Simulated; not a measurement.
# Na2Te: a listed cell, distorted in several ways, part 2 of 2

How do energy, forces, pressure and gap of Na2Te change under random distortions, further strains and shifts, distortions that keep the symmetry? Each case is one self-consistent run.

DFT PBEsol, scalar-relativistic, plane waves, PAW.

**5. A change within the space group**

The COD entry's cell or inner coordinates are ideal or old and differ from later refinements, so a difference from it is no clean test against experiment.

The change: strain xx, yy, zz, yz, xz, xy = +4.8, +4.8, +4.8, +0.0, +0.0, +0.0 %.

Input file input.yaml:

```yaml
crystal:
  lattice:
    - [0.0, 3.83206059, 3.83206059]
    - [3.83206059, 0.0, 3.83206059]
    - [3.83206059, 3.83206059, 0.0]
  atoms:
    - { symbol: Na, position: [0.25, 0.25, 0.25] }
    - { symbol: Na, position: [0.75, 0.75, 0.75] }
    - { symbol: Te, position: [0.0, 0.0, 0.0] }
basis:
  ecutwfc: 420
kpoints:
  mp_grid: { grid: [6, 6, 6] }
hamiltonian:
  xc: pbesol
scf:
  occupations: { method: gaussian, width: 0.02 }
output:
  forces: true
  stress: true
  eigenvalues: true
  write_density: true
  write_potential: true
  elf: true
  volumetric_format: npy
```

Started as:

```
dft run input.yaml --threads 1 --pin off --max-ram 1331MiB --backend cpu --events-out ev --progress --plain --runs-dir out
```

Standard output:

```text
Warning: RAYON_NUM_THREADS=1 ignored (pool sized by the plan → 1); use --threads N
Engine: dft, x86_64-unknown-linux-gnu
Pseudopotentials: kind: paw
Pseudopotential: Na, paw, valence charge 9, recommended cutoff 420 eV (normal), Na.paw
Pseudopotential: Te, paw, valence charge 16, recommended cutoff 420 eV (normal), Te.paw
Functional definition: PBEsol
  exchange = pbesol_x
  correlation = pbesol_c
Crystal: 3 atoms, lattice volume = 112.545 Å³
Basis set: ecut = 420 eV, 2229 PW (Γ), exchange–correlation on 80×80×80 points (8 copies of the dense FFT grid, shifted against one another)
Bands: 21, of which v1, the nominal top of the filled ones, is band 17 counted from 1 (16 counted from 0)
Symmetry: 48 space group operations
Space group: Fm-3m (ITA 225), of the structure as read, at distance tolerance 4.8e-5 Å
k-points: 16 of 216
Non-local potential: Na, projectors of the file, l = 0: 3, l = 1: 2, l = 2: 1
Non-local potential: Te, projectors of the file, l = 0: 2, l = 1: 2, l = 2: 2, l = 3: 2
PAW form: soft (Blöchl's): semilocal exchange-correlation on the pseudo side does not see the compensation charge
PAW frozen core: Na, regenerated for the run's functional, and the local potential with it (the file was generated under x = pbe(κ = 0.804, μ = 0.2195149727645171), c = pbe(β = 0.06672455060314922))
PAW frozen core: Te, regenerated for the run's functional, and the local potential with it (the file was generated under x = pbe(κ = 0.804, μ = 0.2195149727645171), c = pbe(β = 0.06672455060314922))
PAW one-centre angular grid: Na, 110 points (default); XC on 64 Gauss nodes
PAW one-centre angular grid: Te, 590 points (default); XC on 64 Gauss nodes
Initial density: superposition of atomic densities (neutral atoms: chi_scale 0, normalization atom), corrected by the library's trained network
Initial wavefunctions: pseudopotential atomic-orbital guess
Functional: x = pbesol(κ = 0.804, μ = 0.12345679012345678), c = pbesol(β = 0.046)
SCF iter   1: F=—  HF=-9855.813759 eV  |F-HF|=—  |Δ(HF+E_count)|=         —  Δρ=1.73e-3  dr2=1.61e-3  ethr=1.77e-3  ⟨swp⟩=6.2  Hψ=1592  notcnv=0
preconditioner: auto → none  [insulator: Δε(μ)=1.634 eV  Ē_g=7.558 eV  σ=0.020 eV  W_gap=1.00  n_scr=14 (ndim 8)  ℏωp=9.9 eV  f_vac=0.188  D(μ)=0.00/eV (n_scr^D=0)  ε∞_Penn≈2.7]
SCF iter   2: F=—  HF=-9855.811569 eV  |F-HF|=—  |Δ(HF+E_count)|=   2.19e-3  Δρ=7.11e-4  dr2=5.74e-4  ethr=4.74e-6  ⟨swp⟩=2.0  Hψ=799  notcnv=0
SCF iter   3: F=—  HF=-9855.811790 eV  |F-HF|=—  |Δ(HF+E_count)|=   2.22e-4  Δρ=4.35e-4  dr2=5.61e-4  ethr=1.69e-6  ⟨swp⟩=2.0  Hψ=640  notcnv=0
SCF iter   4: F=—  HF=-9855.811575 eV  |F-HF|=—  |Δ(HF+E_count)|=   2.15e-4  Δρ=1.23e-4  dr2=2.20e-5  ethr=1.65e-6  ⟨swp⟩=2.0  Hψ=400  notcnv=0
SCF iter   5: F=—  HF=-9855.811591 eV  |F-HF|=—  |Δ(HF+E_count)|=   1.60e-5  Δρ=7.69e-5  dr2=1.42e-5  ethr=6.46e-8  ⟨swp⟩=2.0  Hψ=576  notcnv=0
SCF iter   6: F=—  HF=-9855.811586 eV  |F-HF|=—  |Δ(HF+E_count)|=   5.42e-6  Δρ=2.86e-5  dr2=2.02e-6  ethr=4.17e-8  ⟨swp⟩=2.1  Hψ=411  notcnv=0
SCF iter   7: F=-9855.811585 eV  HF=-9855.811585 eV  |F-HF|=4.66e-8  |Δ(HF+E_count)|=   8.55e-7  Δρ=4.43e-6  dr2=4.45e-8  ethr=2.94e-10  ⟨swp⟩=7.0  Hψ=2276  notcnv=0
SCF 1 converged in 7 iterations: F = -9855.811585 eV  dr2 = 4.45e-8
SCF converged after 7 iterations
Free energy (F): -9855.811585 eV
Harris-Foulkes:  -9855.811585 eV  (|F-HF|=4.66e-8)
Internal energy: -9855.811585 eV  (E = F + TS)
E sigma→0 (E₀):  -9855.811585 eV
Fermi energy:    2.582852 eV
--- Per-component energies (eV) ---
  E_band       = -788.481948
  E_kinetic    = 421.211042
  E_local      = -4547.768039  (includes V_loc(G=0)·N_el)
  E_nonlocal   = -75.952227
  E_hartree    = 2038.096265
  E_xc         = -199.399380
  E_vxc        = -202.502261  (∫ρ·V_xc dr)
  E_paw        = -5092.338328  (= ΣΔE_a)
  E_vpaw       = -459.676711  (= ΣTr[D̂ρ^β])
  E_aug_tail   = -0.000229  (compensation charges beyond the density's cutoff)
  E_ewald      = -2400.144892
  E_core_change = 0.484203  (= ΣΔE_core)
  E_smearing   = -0.000000  (= −TS)
  E_closure    = -0.000000  (closes the sum)
  Σ components = -9855.811585   (vs F -9855.811585, Δ=0.00e0)
--- Forces (eV/Å), atoms counted from 1 ---
  atom   1  Na    -0.00000000     0.00000000    -0.00000000
  atom   2  Na     0.00000000     0.00000000    -0.00000000
  atom   3  Te    -0.00000000     0.00000000    -0.00000000
  max |Σ_I F_I| component: 5.78e-18 eV/Å
--- Stress (GPa, compression-positive) ---
       -2.369379       0.000000       0.000000
        0.000000      -2.369379      -0.000000
        0.000000      -0.000000      -2.369379
  P = ⅓ Tr σ = -2.3694 GPa (-23.694 kbar)
--- Band table (eV; the first three rows and the last of 16) ---
  k-point 0: bands = ["-49.2493", "-49.2481", "-32.7986", "-32.7986", "-32.7986", "-32.7947", "-32.7947", "-21.3329", "-21.3329", "-21.3329", "-21.3217", "-21.3217", "-21.3217", "-7.2292", "1.7676", "1.7676", "1.7676", "3.3978", "7.1520", "7.1520", "7.1520"]
  k-point 1: bands = ["-49.2492", "-49.2481", "-32.7986", "-32.7986", "-32.7986", "-32.7947", "-32.7947", "-21.3324", "-21.3322", "-21.3322", "-21.3227", "-21.3225", "-21.3225", "-7.1939", "1.1907", "1.7228", "1.7228", "4.0737", "6.8781", "7.3022", "7.3022"]
  k-point 2: bands = ["-49.2490", "-49.2484", "-32.7986", "-32.7986", "-32.7986", "-32.7947", "-32.7947", "-21.3307", "-21.3302", "-21.3302", "-21.3251", "-21.3246", "-21.3246", "-7.1210", "0.5029", "1.6392", "1.6392", "4.7286", "6.9570", "7.1530", "7.1530"]
  k-point 15: bands = ["-49.2488", "-49.2486", "-32.7986", "-32.7985", "-32.7985", "-32.7947", "-32.7946", "-21.3366", "-21.3353", "-21.3312", "-21.3239", "-21.3200", "-21.3194", "-7.0357", "0.5385", "0.9818", "1.1907", "5.3362", "6.2625", "7.5395", "7.6280"]
```

It took 3.5 s on 1 thread of an x86-64 CPU, shared host; peak memory 0.41 GiB.

Axes a, b and c in the maps are those of this run's conventional cell (a, b, c = 7.664, 7.664, 7.664 Å).

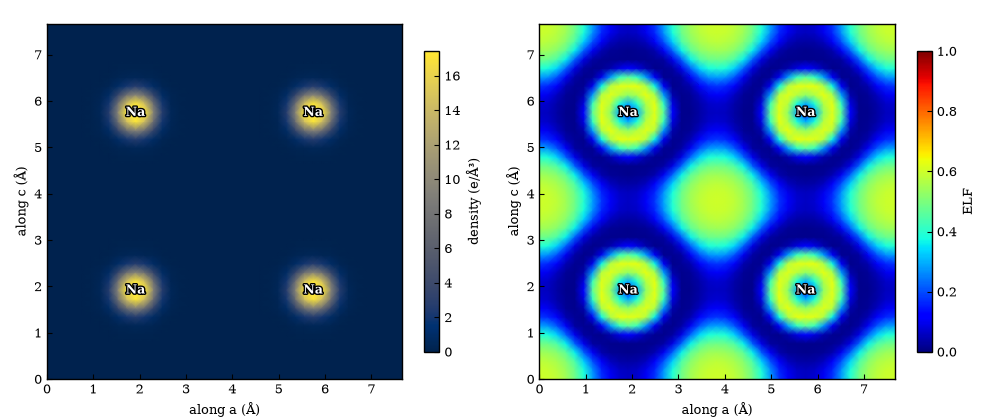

Density (left) and ELF (right) in a lattice plane of the grid's cell (edges 7.66 and 7.66 Å, at 0.250 of the third edge), which holds Na. Only atoms in the plane are labelled; the density scale stops at 17.43 e/Å³. Both are smooth fields of the valence electrons: close to the nuclei they are not physical.

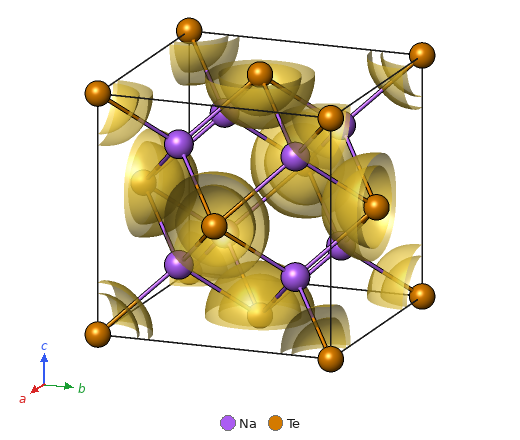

Surface of ELF = 0.71, drawn in one cell.

Maxima of ELF outside the ion cores: 0.77 beside Te, off the lines to its neighbours, 1.4 Å from Te.

**6. A distortion that keeps the symmetry**

The change: strain xx, yy, zz, yz, xz, xy = -2.2, -2.2, -2.2, +0.0, +0.0, +0.0 %.

Input file input.yaml:

```yaml
crystal:
  lattice:
    - [0.0, 3.57694827, 3.57694827]
    - [3.57694827, 0.0, 3.57694827]
    - [3.57694827, 3.57694827, 0.0]
  atoms:
    - { symbol: Na, position: [0.25, 0.25, 0.25] }
    - { symbol: Na, position: [0.75, 0.75, 0.75] }
    - { symbol: Te, position: [0.0, 0.0, 0.0] }
basis:
  ecutwfc: 420
kpoints:
  mp_grid: { grid: [6, 6, 6] }
hamiltonian:
  xc: pbesol
scf:
  occupations: { method: gaussian, width: 0.02 }
output:
  forces: true
  stress: true
  eigenvalues: true
  populations: true
```

Started as:

```
dft run input.yaml --threads 1 --pin off --max-ram 1331MiB --backend cpu --events-out ev --progress --plain --runs-dir out
```

Standard output:

```text
Warning: RAYON_NUM_THREADS=1 ignored (pool sized by the plan → 1); use --threads N
[... 7 set-up lines as earlier in the session ...]
Crystal: 3 atoms, lattice volume = 91.531 Å³
Basis set: ecut = 420 eV, 1807 PW (Γ), exchange–correlation on 72×72×72 points (8 copies of the dense FFT grid, shifted against one another)
Bands: 21, of which v1, the nominal top of the filled ones, is band 17 counted from 1 (16 counted from 0)
[... 1 set-up line as earlier in the session ...]
Space group: Fm-3m (ITA 225), of the structure as read, at distance tolerance 4.5e-5 Å
k-points: 16 of 216
[... 10 set-up lines as earlier in the session ...]
SCF iter   1: F=—  HF=-9855.954833 eV  |F-HF|=—  |Δ(HF+E_count)|=         —  Δρ=2.30e-3  dr2=5.59e-3  ethr=1.77e-3  ⟨swp⟩=6.2  Hψ=1579  notcnv=0
preconditioner: auto → none  [insulator: Δε(μ)=2.104 eV  Ē_g=8.244 eV  σ=0.020 eV  W_gap=1.00  n_scr=14 (ndim 8)  ℏωp=11.0 eV  f_vac=0.154  D(μ)=0.00/eV (n_scr^D=0)  ε∞_Penn≈2.8]
SCF iter   2: F=—  HF=-9855.951155 eV  |F-HF|=—  |Δ(HF+E_count)|=   3.68e-3  Δρ=7.34e-4  dr2=2.67e-4  ethr=1.65e-5  ⟨swp⟩=2.6  Hψ=762  notcnv=0
SCF iter   3: F=—  HF=-9855.951211 eV  |F-HF|=—  |Δ(HF+E_count)|=   5.64e-5  Δρ=2.37e-4  dr2=3.88e-5  ethr=7.86e-7  ⟨swp⟩=2.0  Hψ=549  notcnv=0
SCF iter   4: F=—  HF=-9855.951267 eV  |F-HF|=—  |Δ(HF+E_count)|=   5.61e-5  Δρ=6.17e-5  dr2=2.34e-6  ethr=1.14e-7  ⟨swp⟩=2.0  Hψ=385  notcnv=0
iter 5 did not close the SCF: its close was put off for the readings that it lacked (scf_convergence_deferred on its scf_iter line)
SCF iter   5: F=-9855.951268 eV  HF=-9855.951268 eV  |F-HF|=2.93e-9  |Δ(HF+E_count)|=   1.17e-6  Δρ=3.95e-6  dr2=2.44e-8  ethr=6.89e-9  ⟨swp⟩=2.0  Hψ=493  notcnv=0
SCF iter   6: F=-9855.951268 eV  HF=-9855.951268 eV  |F-HF|=3.42e-9  |Δ(HF+E_count)|=   1.17e-8  Δρ=1.35e-6  dr2=1.55e-9  ethr=7.18e-11  ⟨swp⟩=2.6  Hψ=1247  notcnv=0
SCF 1 converged in 6 iterations: F = -9855.951268 eV  dr2 = 1.55e-9
SCF converged after 6 iterations
Free energy (F): -9855.951268 eV
Harris-Foulkes:  -9855.951268 eV  (|F-HF|=3.42e-9)
Internal energy: -9855.951268 eV  (E = F + TS)
E sigma→0 (E₀):  -9855.951268 eV
Fermi energy:    4.180449 eV
--- Per-component energies (eV) ---
  E_band       = -737.793690
  E_kinetic    = 423.995006
  E_local      = -4258.611719  (includes V_loc(G=0)·N_el)
  E_nonlocal   = -75.277219
  E_hartree    = 1918.090737
  E_xc         = -200.993329
  E_vxc        = -204.635167  (∫ρ·V_xc dr)
  E_paw        = -5092.312563  (= ΣΔE_a)
  E_vpaw       = -459.445928  (= ΣTr[D̂ρ^β])
  E_aug_tail   = -0.000225  (compensation charges beyond the density's cutoff)
  E_ewald      = -2571.326158
  E_core_change = 0.484203  (= ΣΔE_core)
  E_smearing   = -0.000000  (= −TS)
  E_closure    = -0.000000  (closes the sum)
  Σ components = -9855.951268   (vs F -9855.951268, Δ=0.00e0)
--- Forces (eV/Å), atoms counted from 1 ---
  atom   1  Na     0.00000000    -0.00000000     0.00000000
  atom   2  Na     0.00000000     0.00000000    -0.00000000
  atom   3  Te     0.00000000    -0.00000000     0.00000000
  max |Σ_I F_I| component: 3.47e-18 eV/Å
--- Stress (GPa, compression-positive) ---
        0.851761       0.000000       0.000000
        0.000000       0.851761      -0.000000
        0.000000      -0.000000       0.851761
  P = ⅓ Tr σ = 0.8518 GPa (8.518 kbar)
--- Band table (eV; the first three rows and the last of 16) ---
  k-point 0: bands = ["-47.5088", "-47.5051", "-31.4398", "-31.4398", "-31.4398", "-31.4324", "-31.4324", "-19.6079", "-19.6079", "-19.6079", "-19.5842", "-19.5842", "-19.5842", "-6.1821", "3.1202", "3.1202", "3.1202", "5.2405", "8.9347", "8.9347", "8.9347"]
  k-point 1: bands = ["-47.5086", "-47.5054", "-31.4398", "-31.4398", "-31.4398", "-31.4324", "-31.4324", "-19.6069", "-19.6064", "-19.6064", "-19.5864", "-19.5859", "-19.5859", "-6.1193", "2.4041", "3.0646", "3.0646", "6.0123", "8.7722", "9.0958", "9.0958"]
  k-point 2: bands = ["-47.5079", "-47.5061", "-31.4397", "-31.4397", "-31.4397", "-31.4324", "-31.4324", "-19.6040", "-19.6023", "-19.6023", "-19.5919", "-19.5904", "-19.5904", "-5.9866", "1.5184", "2.9616", "2.9616", "6.6509", "8.8240", "8.8240", "9.0076"]
  k-point 15: bands = ["-47.5073", "-47.5067", "-31.4397", "-31.4396", "-31.4396", "-31.4324", "-31.4323", "-19.6179", "-19.6143", "-19.6050", "-19.5888", "-19.5801", "-19.5788", "-5.8292", "1.5632", "2.1165", "2.3632", "6.7734", "8.1540", "9.5493", "9.9826"]
--- Löwdin populations: 3 sites ---
  site symbol       q [e]
     0     Na      8.4223
     1     Na      8.4223
     2     Te     17.0811
  spilling = 0.002187 (of n_electrons = 34.000000)
```

Wall time 3.2 s (1 thread of an x86-64 CPU, shared host); peak memory 0.39 GiB.

Per atom:

```tsv
atom	Löwdin electrons
Na1	8.42
Na2	8.42
Te3	17.08
```

**7. Changed: ecutwfc 450 eV, lower_state_search off**

Edit input.yaml of step 6 so:

```diff
@@ -10,3 +10,3 @@
 basis:
-  ecutwfc: 420
+  ecutwfc: "450 eV"
 kpoints:
@@ -17,6 +17,6 @@
   occupations: { method: gaussian, width: 0.02 }
+  lower_state_search: "off"
 output:
   forces: true
+  eigenvalues: true
   stress: true
-  eigenvalues: true
-  populations: true
```

Started as:

```
dft run input.yaml --threads 1 --pin off --max-ram 1331MiB --backend cpu --events-out ev --progress --plain --runs-dir out
```

Standard output:

```text
Warning: RAYON_NUM_THREADS=1 ignored (pool sized by the plan → 1); use --threads N
[... 7 set-up lines as earlier in the session ...]
Crystal: 3 atoms, lattice volume = 91.531 Å³
Basis set: ecut = 450 eV, 1989 PW (Γ), exchange–correlation on 72×72×72 points (8 copies of the dense FFT grid, shifted against one another)
Bands: 21, of which v1, the nominal top of the filled ones, is band 17 counted from 1 (16 counted from 0)
[... 2 set-up lines as earlier in the session ...]
k-points: 16 of 216
[... 10 set-up lines as earlier in the session ...]
SCF iter   1: F=—  HF=-9855.955432 eV  |F-HF|=—  |Δ(HF+E_count)|=         —  Δρ=2.36e-3  dr2=5.58e-3  ethr=1.77e-3  ⟨swp⟩=6.2  Hψ=1589  notcnv=0
preconditioner: auto → none  [insulator: Δε(μ)=2.104 eV  Ē_g=8.244 eV  σ=0.020 eV  W_gap=1.00  n_scr=14 (ndim 8)  ℏωp=11.0 eV  f_vac=0.155  D(μ)=0.00/eV (n_scr^D=0)  ε∞_Penn≈2.8]
SCF iter   2: F=—  HF=-9855.951770 eV  |F-HF|=—  |Δ(HF+E_count)|=   3.66e-3  Δρ=7.19e-4  dr2=2.65e-4  ethr=1.64e-5  ⟨swp⟩=2.6  Hψ=776  notcnv=0
SCF iter   3: F=—  HF=-9855.951834 eV  |F-HF|=—  |Δ(HF+E_count)|=   6.38e-5  Δρ=2.35e-4  dr2=3.76e-5  ethr=7.81e-7  ⟨swp⟩=2.0  Hψ=505  notcnv=0
SCF iter   4: F=—  HF=-9855.951890 eV  |F-HF|=—  |Δ(HF+E_count)|=   5.63e-5  Δρ=5.65e-5  dr2=1.73e-6  ethr=1.11e-7  ⟨swp⟩=2.0  Hψ=384  notcnv=0
iter 5 did not close the SCF: its close was put off for the readings that it lacked (scf_convergence_deferred on its scf_iter line)
SCF iter   5: F=-9855.951890 eV  HF=-9855.951890 eV  |F-HF|=2.14e-9  |Δ(HF+E_count)|=   3.22e-7  Δρ=4.37e-6  dr2=2.73e-8  ethr=5.08e-9  ⟨swp⟩=2.0  Hψ=607  notcnv=0
SCF iter   6: F=-9855.951890 eV  HF=-9855.951890 eV  |F-HF|=3.41e-9  |Δ(HF+E_count)|=   7.81e-9  Δρ=1.43e-6  dr2=1.90e-9  ethr=8.02e-11  ⟨swp⟩=2.6  Hψ=1263  notcnv=0
SCF 1 converged in 6 iterations: F = -9855.951890 eV  dr2 = 1.90e-9
SCF converged after 6 iterations
Free energy (F): -9855.951890 eV
Harris-Foulkes:  -9855.951890 eV  (|F-HF|=3.41e-9)
Internal energy: -9855.951890 eV  (E = F + TS)
E sigma→0 (E₀):  -9855.951890 eV
Fermi energy:    4.180399 eV
--- Per-component energies (eV) ---
  E_band       = -737.813754
  E_kinetic    = 424.031645
  E_local      = -4258.616191  (includes V_loc(G=0)·N_el)
  E_nonlocal   = -75.299314
  E_hartree    = 1918.092172
  E_xc         = -200.999559
  E_vxc        = -204.642267  (∫ρ·V_xc dr)
  E_paw        = -5092.318678  (= ΣΔE_a)
  E_vpaw       = -459.471641  (= ΣTr[D̂ρ^β])
  E_aug_tail   = -0.000010  (compensation charges beyond the density's cutoff)
  E_ewald      = -2571.326158
  E_core_change = 0.484203  (= ΣΔE_core)
  E_smearing   = -0.000000  (= −TS)
  E_closure    = -0.000000  (closes the sum)
  Σ components = -9855.951890   (vs F -9855.951890, Δ=0.00e0)
--- Forces (eV/Å), atoms counted from 1 ---
  atom   1  Na     0.00000000     0.00000000    -0.00000000
  atom   2  Na    -0.00000000    -0.00000000    -0.00000000
  atom   3  Te     0.00000000    -0.00000000     0.00000000
  max |Σ_I F_I| component: 1.04e-17 eV/Å
--- Stress (GPa, compression-positive) ---
        0.851584       0.000000      -0.000000
       -0.000000       0.851584      -0.000000
        0.000000      -0.000000       0.851584
  P = ⅓ Tr σ = 0.8516 GPa (8.516 kbar)
--- Band table (eV; the first three rows and the last of 16) ---
  k-point 0: bands = ["-47.5092", "-47.5055", "-31.4411", "-31.4411", "-31.4411", "-31.4337", "-31.4337", "-19.6083", "-19.6083", "-19.6083", "-19.5847", "-19.5847", "-19.5847", "-6.1822", "3.1202", "3.1202", "3.1202", "5.2404", "8.9346", "8.9346", "8.9346"]
  k-point 1: bands = ["-47.5090", "-47.5058", "-31.4411", "-31.4411", "-31.4410", "-31.4337", "-31.4337", "-19.6074", "-19.6068", "-19.6068", "-19.5868", "-19.5863", "-19.5863", "-6.1194", "2.4041", "3.0645", "3.0645", "6.0122", "8.7721", "9.0957", "9.0957"]
  k-point 2: bands = ["-47.5083", "-47.5064", "-31.4410", "-31.4410", "-31.4409", "-31.4337", "-31.4337", "-19.6044", "-19.6027", "-19.6027", "-19.5924", "-19.5908", "-19.5908", "-5.9867", "1.5183", "2.9615", "2.9615", "6.6508", "8.8239", "8.8239", "9.0076"]
  k-point 15: bands = ["-47.5076", "-47.5070", "-31.4409", "-31.4409", "-31.4409", "-31.4337", "-31.4336", "-19.6183", "-19.6147", "-19.6055", "-19.5893", "-19.5805", "-19.5793", "-5.8293", "1.5631", "2.1164", "2.3632", "6.7734", "8.1540", "9.5493", "9.9825"]
```

Run time: 3.1 s. Hardware: 1 thread of an x86-64 CPU, shared host; peak memory 0.37 GiB.

```tsv
run	ending	energy change	pressure (GPa)	gap (eV)	force (eV/Å)	cycles	time
step 6	converged	0	0.9	2.12	0.00	6	3.2 s
variant	converged	-0.2 meV/atom	0.9	2.12	0.00	6	3.1 s
```

Changing the cutoff and search for lower states leaves the energy as it was (-0.2 meV/atom).

**8. Summary of results**

The summary covers parts 1 to 2.

| step | case | energy (meV/atom) | pressure (GPa) | largest force (eV/Å) | gap on the mesh (eV) |
| --- | --- | --- | --- | --- | --- |
| 2 | a distortion of lower symmetry | +0.0 | -2.3 | 0.13 | 1.38 |
| 3 | random moves and strain, cell strained | -49.0 | -1.2 | 0.08 | 1.79 |
| 4 | a change within a subgroup | +6.8 | -1.8 | 0.14 | 1.50 |
| 5 | a change within the space group | -12.2 | -2.4 | 0.00 | 1.63 |
| 6 | a distortion that keeps the symmetry | -58.7 | 0.9 | 0.00 | 2.12 |

Energies are counted from step 2, with the smearing taken to zero. 

**Reading.** Among the distorted cells of the listed formula and level the largest force, 0.14 eV/Å, comes in step 4, shared by 2 atoms. The pressure is 0.9 GPa in the smallest cell and -2.4 GPa in the largest; between them shape and moved atoms count too. Among the distorted cells of the listed formula and level the gap runs from 1.38 eV to 2.12 eV. These runs have no spin-orbit coupling; with Te it would split and shift bands.

These are semilocal Kohn-Sham gaps, which aren't the measured quantity. Such gaps usually fall short of the measured ones; spin-orbit coupling, left out here, narrows gaps with Te, so the two errors partly cancel.
